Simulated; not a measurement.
# Al5Ni3Pt2: what a guessed cell relaxes into

Aim: relax a trial structure of Al5Ni3Pt2 and see where it ends.

Program: an electronic-structure code. Level of theory: DFT PBE, scalar-relativistic, plane waves, PAW. These are calculated values, not measurements.

## (1) The structure to begin with

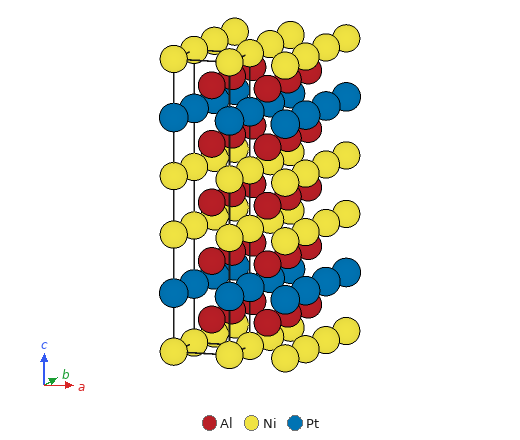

Start, viewed slightly off an axis; aluminium red, nickel yellow, platinum blue. 2×3×1 cells are drawn. Atoms on the faces are drawn again on the opposite ones.

As a file:

```cif
data_structure
_symmetry_space_group_name_H-M 'P 1'
_symmetry_Int_Tables_number 1
_cell_length_a 3.0398
_cell_length_b 3.0398
_cell_length_c 15.1991
_cell_angle_alpha 90.000
_cell_angle_beta 90.000
_cell_angle_gamma 90.000
_cell_volume 140.45
loop_
_atom_site_label
_atom_site_type_symbol
_atom_site_fract_x
_atom_site_fract_y
_atom_site_fract_z
_atom_site_occupancy
Al1 Al 0.50000 0.50000 0.70000 1
Al2 Al 0.50000 0.50000 0.90000 1
Al3 Al 0.50000 0.50000 0.10000 1
Al4 Al 0.50000 0.50000 0.30000 1
Al5 Al 0.50000 0.50000 0.50000 1
Ni1 Ni 0.00000 0.00000 0.60000 1
Ni2 Ni 0.00000 0.00000 0.00000 1
Ni3 Ni 0.00000 0.00000 0.40000 1
Pt1 Pt 0.00000 0.00000 0.80000 1
Pt2 Pt 0.00000 0.00000 0.20000 1
```

The start is an ordering of an alloy on its end members' structure types: elements ordered on the sites of the AlNi type, Ni/Pt on Ni (P4/mmm, No. 123).

## (2) Probe: one point on a coarse mesh

input.yaml

```yaml
crystal:
  lattice:
    - [3.0398267, 0.0, 0.0]
    - [0.0, 3.0398267, 0.0]
    - [0.0, 0.0, 15.19913349]
  atoms:
    - { symbol: Al, position: [0.5, 0.5, 0.7] }
    - { symbol: Al, position: [0.5, 0.5, 0.9] }
    - { symbol: Al, position: [0.5, 0.5, 0.1] }
    - { symbol: Al, position: [0.5, 0.5, 0.3] }
    - { symbol: Al, position: [0.5, 0.5, 0.5] }
    - { symbol: Ni, position: [0.0, 0.0, 0.6], spin: 2.0 }
    - { symbol: Ni, position: [0.0, 0.0, 0.0], spin: 2.0 }
    - { symbol: Ni, position: [0.0, 0.0, 0.4], spin: 2.0 }
    - { symbol: Pt, position: [0.0, 0.0, 0.8] }
    - { symbol: Pt, position: [0.0, 0.0, 0.2] }
basis:
  ecutwfc: 420
kpoints:
  mp_grid: { grid: [6, 6, 1] }
hamiltonian:
  xc: pbe
scf:
  occupations: { method: gaussian, width: 0.1 }
  lower_state_search: "off"
output:
  forces: true
  stress: true
  eigenvalues: true
  populations: true
magnetization:
  spin_polarized: true
```

Launch:

```
> dft run input.yaml --threads 4 --pin off --max-ram 8192MiB --backend cpu --events-out ev --progress --plain --runs-dir out
```

The log of the run, cut to the lines that bear on the results:

```text
Warning: RAYON_NUM_THREADS=4 ignored (pool sized by the plan → 4); use --threads N
[...]
Pseudopotentials: kind: paw
Pseudopotential: Al, paw, valence charge 3, recommended cutoff 420 eV (normal), Al.paw
Pseudopotential: Ni, paw, valence charge 18, recommended cutoff 420 eV (normal), Ni.paw
Pseudopotential: Pt, paw, valence charge 18, recommended cutoff 420 eV (normal), Pt.paw
Functional definition: PBE
[...]
Crystal: 10 atoms, lattice volume = 140.448 Å³
Basis set: ecut = 420 eV, 2691 PW (Γ), exchange–correlation on 48×48×216 points (8 copies of the dense FFT grid, shifted against one another)
Bands: 67, of which v1, the nominal top of the filled ones, is band 53 counted from 1 (52 counted from 0)
Symmetry: 16 space group operations
Space group: P4/mmm (ITA 123), of the structure as read, at distance tolerance 5.2e-5 Å
[...]
WARN: the starting moments were not kept: the SCF closed with an absolute magnetisation of 1.6e-5 μB, where they sum to 6 μB in size (3 sites). That is at most 0.1 of that sum. Measured as dr2_m measures the in/out step, that magnetisation stands 1.2e-10 eV from none, at or under the [...]
  atom   5  Al    -0.00000000    -0.00000000     0.00000000
  atom   6  Ni     0.00000000     0.00000000    -0.03283935
  atom   7  Ni    -0.00000000     0.00000000     0.00000000
  atom   8  Ni    -0.00000000     0.00000000     0.03283935
[...]
--- Stress (GPa, compression-positive) ---
       -6.886093      -0.000000      -0.000000
       -0.000000      -6.886093      -0.000000
       -0.000000      -0.000000      -6.813118
  P = ⅓ Tr σ = -6.8618 GPa (-68.618 kbar)
--- Band table (eV; the first three rows and the last of 20) ---
[...]
--- Löwdin populations: 10 sites ---
  site symbol       q [e]    m [muB]
     0     Al      3.2255    -0.0000
     1     Al      3.2276    -0.0000
     2     Al      3.2276    -0.0000
     3     Al      3.2255    -0.0000
     4     Al      3.3336    -0.0000
     5     Ni     17.4964    -0.0000
     6     Ni     17.4994    -0.0000
     7     Ni     17.4964    -0.0000
     8     Pt     17.7316    -0.0000
     9     Pt     17.7316    -0.0000
  spilling = 0.007666 (of n_electrons = 105.000000)
```

It took 9 s on 4 threads of Arm Neoverse V1, shared host; peak memory 0.62 GiB.

Per atom:

| atom | Löwdin electrons |
| --- | --- |
| Al1 | 3.23 |
| Al2 | 3.23 |
| Al3 | 3.23 |
| Al4 | 3.23 |
| Al5 | 3.33 |
| Ni6 | 17.50 |
| Ni7 | 17.50 |
| Ni8 | 17.50 |
| Pt9 | 17.73 |
| Pt10 | 17.73 |

The Löwdin counts miss 0.80 of the 105 electrons, which the atomic orbitals do not span, so they are no charges.

Read-out: pressure -6.9 GPa, largest force 1.22 eV/Å, gap on this mesh none (metal). A guess like this is first relaxed loosely on the coarse mesh.

(Part 1 of 4 ends here.)
